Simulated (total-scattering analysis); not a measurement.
# Neighbours in liquid CdTe

600 atoms of liquid CdTe at 1800 K were simulated by classical molecular dynamics, Stillinger-Weber II-VI potential (Zhou et al., Phys. Rev. B 88, 085309 (2013)). The density is 6.23 g/cm³, the mean pressure 3.5 GPa at fixed volume. All curves are averages over 8.4 ps. How it was made: 600 atoms placed at random at 6.23 g/cm³, melted at 2600 K for 8 ps, cooled at 50 K/ps. Whether it lies above its melting point isn't tested.

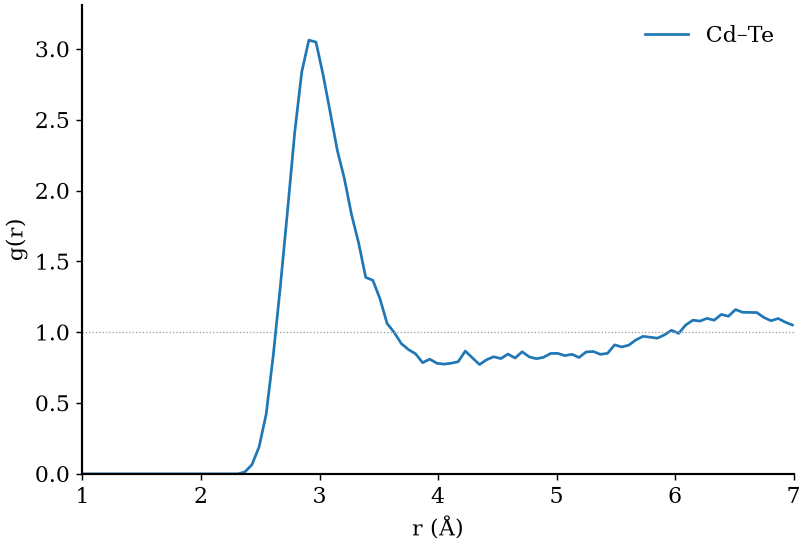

The Cd–Te curve has its first peak at 2.94 Å and its first minimum at 4.04 Å. Counting up to there gives 4.87 Te atoms around each Cd. g(r) doesn't fall to zero there (it stays at 0.78), so the count depends somewhat on where the shell is taken to end. At larger r the curves settle towards 1, since the order is only local. Te–Te and Cd–Cd are left out.

Cost of the run (LAMMPS, dynamics of 78784 steps in all, CdTe, 600 atoms): 1.8 min of wall time on 1 thread of Arm Neoverse V1, shared host.
